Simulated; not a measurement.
# How the 4p states of As change at the (001) surface

A free-standing slab of As with (001) faces, 6 atomic layers thick. Computed with PBE (a plane-wave cutoff of 420 eV and 12 × 12 × 1 k-points). Curves are smoothed (Gaussian, σ = 0.15 eV).

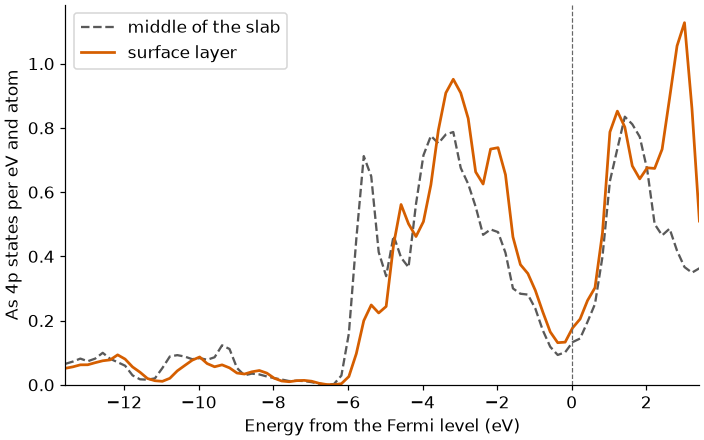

In the range drawn the filled As 4p states of a surface atom lie at −3.76 eV on average, those of an atom in the middle of the slab at −4.34 eV. At the Fermi level the surface atom has 0.17 As 4p states per eV, the inner one 0.13.

So thin a slab has no true bulk in its middle.

Run time: 6.5 s on 4 threads of Intel Xeon Platinum 8581C at 2.10GHz (Emerald Rapids), shared host (SCF, states at listed k-points, fields at the nuclei and DOS, PBE, As, 6 atoms, k-mesh 12×12×1, cutoff 420 eV).
